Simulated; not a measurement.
# AlN: what the fields show

The calculation's input:

```
crystal:
  lattice:
    - [0.05934, 2.00767, 2.00767]
    - [2.00767, 0.05934, 2.00767]
    - [2.00767, 2.00767, 0.05934]
  atoms:
    - { symbol: Al, position: [0.0, 0.0, 0.0] }
    - { symbol: "N", position: [0.5, 0.5, 0.5] }
kpoints:
  mp_grid: { grid: [10, 10, 10] }
scf:
  occupations: { method: fermi_dirac, width: 0.02 }
hamiltonian:
  xc: lda
  pseudopotentials: { kind: paw }
output:
  forces: true
  stress: true
  eigenvalues: true
  efg: { contact_densities: true }
  write_density: true
  write_potential: true
  elf: true
  volumetric_format: npy
```

Command:

```sh
dft run input.yaml --threads 1 --pin off --max-ram 3072MiB --backend cpu --events-out ev --progress --plain --runs-dir out
```

Below, planes, directions and counts refer to the conventional cell (a = 2.76 Å, b = 2.76 Å, c = 7.06 Å, α = 90.00°, β = 90.00°, γ = 120.00°).

Space group R-3m; changed on purpose from its base cell (equal xy, yz and zx shear strains of +3 %, PAW files); computed pressure about 13 GPa in this cell.

These are results of an electronic-structure code, DFT, LDA, PAW with the program's default frozen-core files, scalar-relativistic, not measurements.

Core electrons are frozen (PAW), and the valence fields are smoothed inside the atomic spheres.

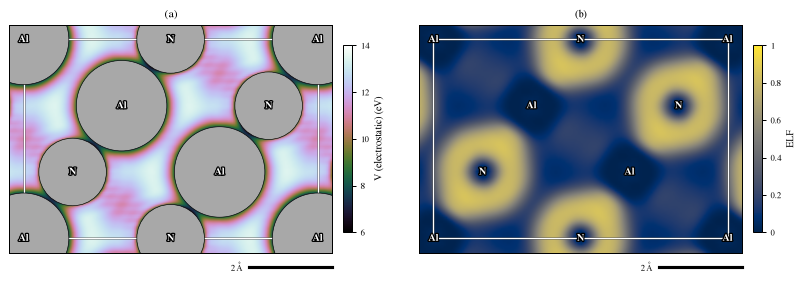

Figure 1. (a) electrostatic potential (local pseudopotential plus Hartree) felt by an electron; (b) electron localisation function on the (110) plane of the conventional cell. Grey discs cover the atomic cores in the potential map.

Question: Interpret the plot.

Answer:
- Atoms in the plane: Al and N.
- Al–N (1.98 Å): the ELF peaks at about 0.85 in the valence shell of N, 0.7 Å from its nucleus, and is about 0.80 at the midpoint.
- Outside the cores the potential energy rises away from the atoms and is highest about 1.6 Å from the nearest atoms; its zero is arbitrary.

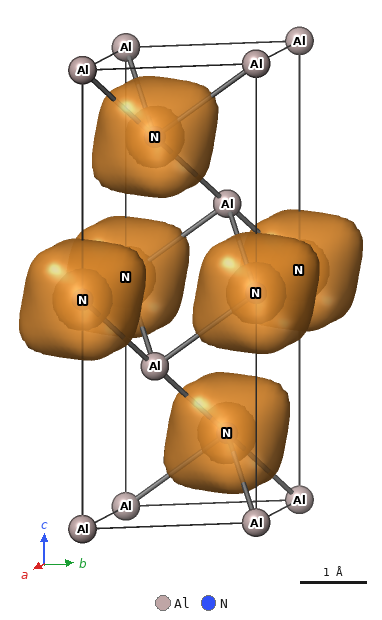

Figure 2. Isosurface of the electron localisation function at 0.7 (orange), seen slightly off an axis. Only the valence region is drawn (cores and ρ < 0.01 e/Å³ removed). Sticks mark near contacts.

Question: Identify the bonds, lone pairs and shells in this picture.

Answer: At this value the surface marks out three regions on N in which the atom's valence shell and bonds are merged, counted in one cell of 6 atoms. Regions shared between cells count once.

Question: Does the calculation make it a metal, or give it a gap?

Answer: It is gapped, with a Kohn–Sham gap of 4.4 eV on the k-point mesh, an upper bound to the gap of this method.

Run time: the run behind this (2 atoms in its input) took 1.3 s on one thread of Intel Xeon 6975P-C (Granite Rapids), with a peak memory of 0.35 GiB. The host was shared, so the time is rough. The program was a development build.
